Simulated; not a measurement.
# Series on amorphous ZrO2, relaxed, by density

How do energy, pressure, coordination, bond lengths and Kohn-Sham gap change along the series, after relaxation, and how far does the answer hang on the functional?

Calculated with an electronic-structure code: Kohn-Sham DFT, PBE, PAW (set soft_2), plane waves; cutoff 420 eV, fermi-dirac smearing of 0.025 eV. The atoms of each member were relaxed at this level, then solved at fixed geometry at the other levels. Cutoffs: 420 eV for PBE, HSE06 and PBEsol; 500 eV for r2SCAN.

First member, as built: 84 atoms (28 Zr, 56 O) placed at random at 4.47 g/cm³, melted at 5000 K for 10 ps at fixed volume with the Morse and Coulomb pair potential with partial charges (Pedone, Malavasi, Menziani, Cormack and Segre, J. Phys. Chem. B 110, 11780 (2006)). Quenched from 5000 K to 300 K at 50 K/ps and fixed volume, held 5 ps, then minimised at fixed cell.

Last member, as built: 84 atoms (28 Zr, 56 O) placed at random at 5.36 g/cm³, melted at 5000 K for 10 ps at fixed volume with the Morse and Coulomb pair potential with partial charges (Pedone, Malavasi, Menziani, Cormack and Segre, J. Phys. Chem. B 110, 11780 (2006)). Quenched from 5000 K to 300 K at 50 K/ps and fixed volume, held 5 ps, then minimised at fixed cell.

**Members**

| density (g/cm³) | formula | k-mesh | relaxation steps | r.m.s. move (Å) |
| --- | --- | --- | --- | --- |
| 4.472 | Zr28O56 | 1×1×1 | 16 | 0.30 |
| 4.68 | Zr28O56 | 1×1×1 | 13 | 0.28 |
| 4.888 | Zr28O56 | 1×1×1 | 12 | 0.17 |
| 5.044 | Zr28O56 | 1×1×1 | 12 | 0.27 |
| 5.2 | Zr28O56 | 1×1×1 | 10 | 0.16 |
| 5.356 | Zr28O56 | 1×1×1 | 10 | 0.18 |

**Bond lengths**

Mean bond lengths after relaxation, in Å; a dash marks fewer than three bonds of that kind, or a pair for which no cutoff was found in that cell:

| density (g/cm³) | O-Zr |
| --- | --- |
| 4.472 | 2.155 |
| 4.68 | 2.166 |
| 4.888 | 2.170 |
| 5.044 | 2.162 |
| 5.2 | 2.175 |
| 5.356 | 2.160 |

**Energy, pressure and neighbours**

| density (g/cm³) | energy over the lowest, PBE (meV/atom) | pressure, PBE (GPa) | pressure, r2SCAN (GPa) | pressure, PBEsol (GPa) | pressure, HSE06 (GPa) | mean neighbours of O | mean neighbours of Zr |
| --- | --- | --- | --- | --- | --- | --- | --- |
| 4.472 | 41.9 | -5.79 | -8.66 | -10.16 | -10.31 | 2.84 | 5.68 |
| 4.68 | 9.2 | -5.59 | -8.60 | -10.30 | -10.38 | 3.00 | 6.00 |
| 4.888 | 2.7 | -5.64 | -8.81 | -10.68 | -10.69 | 3.05 | 6.11 |
| 5.044 | 18.1 | -3.50 | -6.71 | -8.79 | -8.68 | 3.07 | 6.14 |
| 5.2 | 4.6 | -2.13 | -5.42 | -7.70 | -7.48 | 3.20 | 6.39 |
| 5.356 | 0.0 | 1.60 | -1.68 | -4.26 | -3.88 | 3.21 | 6.43 |

Neighbours are counted within each cell's own cutoffs, set at the first minimum of g(r).

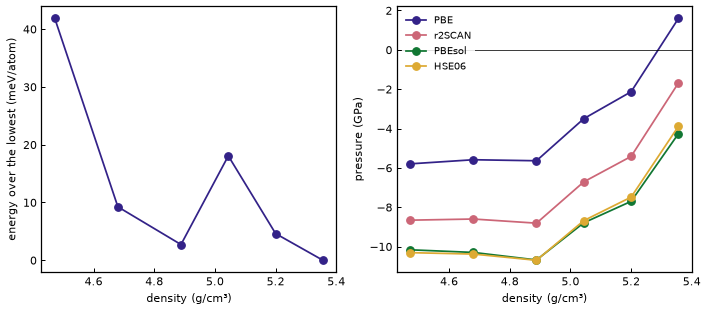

Energy and pressure along the series.

**Kohn-Sham gap**

Highest filled to lowest empty Kohn-Sham level on each run's k-points, in eV; a dash marks a run that is missing or shows no clear gap:

| density (g/cm³) | PBE | PBE, denser mesh | HSE06 | r2SCAN | PBEsol |
| --- | --- | --- | --- | --- | --- |
| 4.472 | 3.741 | 3.706 | 5.258 | 4.197 | 3.693 |
| 4.68 | 3.670 | 3.668 | 5.188 | 4.133 | 3.609 |
| 4.888 | 3.438 | 3.386 | 4.918 | 3.873 | 3.388 |
| 5.044 | 3.576 | 3.482 | 5.088 | 4.031 | 3.520 |
| 5.2 | 3.530 | 3.517 | 5.090 | 3.998 | 3.475 |
| 5.356 | 3.427 | 3.400 | 4.924 | 3.875 | 3.370 |

Meshes: PBE 1×1×1; PBE, denser mesh 2×2×2; HSE06 1×1×1; r2SCAN 1×1×1; PBEsol 1×1×1.

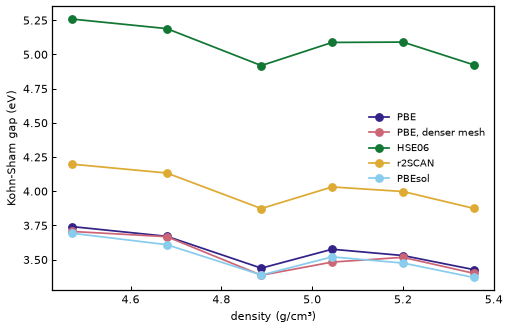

Kohn-Sham gap along the series, by level of theory.

**Findings**

Over the members that hold them, O-Zr spans 2.155 to 2.175 Å. The energy is lowest at 5.356 g/cm³ and highest at 4.472 g/cm³, 42 meV/atom above, with each member a sample of its own. The pressure with PBE goes from -5.8 GPa at 4.47 to 1.6 GPa at 5.36 g/cm³; it passes zero between 5.2 and 5.356. The pressure with r2SCAN is lowest at 4.89 g/cm³ (-8.8 GPa) and highest at 5.36 g/cm³ (-1.7 GPa), rising overall but not at every step. The mean number of neighbours of O goes steadily from 2.84 at 4.47 to 3.21 at 5.36 g/cm³. The mean number of neighbours of Zr goes steadily from 5.68 at 4.47 to 6.43 at 5.36 g/cm³. With PBE on a denser mesh the gap is lowest at 4.89 g/cm³ (3.39 eV) and highest at 4.47 g/cm³ (3.71 eV). With HSE06 the gap lies between 4.92 and 5.26 eV, with no steady trend. At equal mesh (against semilocal runs on HSE06's own mesh) HSE06 changes the gap by +1.48 to +1.56 eV over 6 members, a nearly rigid shift. r2SCAN changes the gap by +0.44 to +0.47 eV against PBE. PBEsol changes the gap by -0.06 to -0.05 eV against PBE.

Limits: Each member is one sample from a quench far faster than in a laboratory, so scatter between samples enters every column, and tail or defect levels can set the gap. All levels share the geometry relaxed with PBE. The network of bonds at the start is that of the classical potential that made the cell, and needn't be the one that DFT or experiment would give. In some runs the program notes that it cut back its work space to fit the memory limit, the exchange threshold is loose for the stress and the SCF threshold is loose for the stress.

Measured cost of this study's runs, whether or not they are used above (ZrO2, 84 atoms), on shared hosts:

| run | level | k-mesh | cutoff | hardware | runs | wall time |
| --- | --- | --- | --- | --- | --- | --- |
| SCF | PBE | 1×1×1 | 420 eV | 4 threads of Arm Neoverse V1 | 2 | 16 to 22 s each |
| relaxation of atoms | PBE | 1×1×1 | 420 eV | 4 threads of Arm Neoverse V1 | 2 | 2.3 to 2.4 min each |
| SCF and DOS | PBE | 1×1×1 to 2×2×2 | 420 eV | 4 threads of Arm Neoverse V1 | 4 | 23 s to 4.3 min each |
| SCF and DOS | HSE06 | 1×1×1 | 420 eV | 4 threads of Arm Neoverse V1 | 2 | 6.4 to 7.4 min each |
| SCF and DOS | r2SCAN | 1×1×1 | 500 eV | 4 threads of Arm Neoverse V1 | 2 | 55 to 69 s each |
| SCF and DOS | PBEsol | 1×1×1 | 420 eV | 4 threads of Arm Neoverse V1 | 2 | 24 to 30 s each |
| SCF | PBE | 1×1×1 | 420 eV | 4 threads of Arm Neoverse V2 | 1 | 13 s |
| relaxation of atoms | PBE | 1×1×1 | 420 eV | 4 threads of Arm Neoverse V2 | 1 | 1.7 min |
| SCF and DOS | PBE | 1×1×1 to 2×2×2 | 420 eV | 4 threads of Arm Neoverse V2 | 2 | 19 s to 2.8 min each |
| SCF and DOS | HSE06 | 1×1×1 | 420 eV | 4 threads of Arm Neoverse V2 | 1 | 4.9 min |
| SCF and DOS | r2SCAN | 1×1×1 | 500 eV | 4 threads of Arm Neoverse V2 | 1 | 41 s |
| SCF and DOS | PBEsol | 1×1×1 | 420 eV | 4 threads of Arm Neoverse V2 | 1 | 19 s |
| SCF | PBE | 1×1×1 | 420 eV | 4 threads of AMD EPYC 9R14 (Zen 4) | 1 | 8 s |
| relaxation of atoms | PBE | 1×1×1 | 420 eV | 4 threads of AMD EPYC 9R14 (Zen 4) | 1 | 55 s |
| SCF and DOS | PBE | 1×1×1 to 2×2×2 | 420 eV | 4 threads of AMD EPYC 9R14 (Zen 4) | 2 | 12 s to 1.7 min each |
| SCF and DOS | HSE06 | 1×1×1 | 420 eV | 4 threads of AMD EPYC 9R14 (Zen 4) | 1 | 3.1 min |
| SCF and DOS | r2SCAN | 1×1×1 | 500 eV | 4 threads of AMD EPYC 9R14 (Zen 4) | 1 | 24 s |
| SCF and DOS | PBEsol | 1×1×1 | 420 eV | 4 threads of AMD EPYC 9R14 (Zen 4) | 1 | 11 s |
| SCF | PBE | 1×1×1 | 420 eV | 4 threads of Intel Xeon Platinum 8488C (Sapphire Rapids) | 1 | 8.9 s |
| relaxation of atoms | PBE | 1×1×1 | 420 eV | 4 threads of Intel Xeon Platinum 8488C (Sapphire Rapids) | 1 | 57 s |
| SCF and DOS | PBE | 1×1×1 to 2×2×2 | 420 eV | 4 threads of Intel Xeon Platinum 8488C (Sapphire Rapids) | 2 | 12 s to 1.7 min each |
| SCF and DOS | HSE06 | 1×1×1 | 420 eV | 4 threads of Intel Xeon Platinum 8488C (Sapphire Rapids) | 1 | 3.5 min |
| SCF and DOS | r2SCAN | 1×1×1 | 500 eV | 4 threads of Intel Xeon Platinum 8488C (Sapphire Rapids) | 1 | 29 s |
| SCF and DOS | PBEsol | 1×1×1 | 420 eV | 4 threads of Intel Xeon Platinum 8488C (Sapphire Rapids) | 1 | 13 s |
| SCF | PBE | 1×1×1 | 420 eV | 4 threads of Intel Xeon at 2.60GHz (Ice Lake) | 1 | 9.6 s |
| relaxation of atoms | PBE | 1×1×1 | 420 eV | 4 threads of Intel Xeon at 2.60GHz (Ice Lake) | 1 | 1.8 min |
| SCF and DOS | PBE | 1×1×1 to 2×2×2 | 420 eV | 4 threads of Intel Xeon at 2.60GHz (Ice Lake) | 2 | 13 s to 2.2 min each |
| SCF and DOS | HSE06 | 1×1×1 | 420 eV | 4 threads of Intel Xeon at 2.60GHz (Ice Lake) | 1 | 4 min |
| SCF and DOS | r2SCAN | 1×1×1 | 500 eV | 4 threads of Intel Xeon at 2.60GHz (Ice Lake) | 1 | 34 s |
| SCF and DOS | PBEsol | 1×1×1 | 420 eV | 4 threads of Intel Xeon at 2.60GHz (Ice Lake) | 1 | 14 s |

[Hosts, paths, dates, database ids (printed as entryN), source tags and the programs' standing remarks are cut or masked in the printed files.]
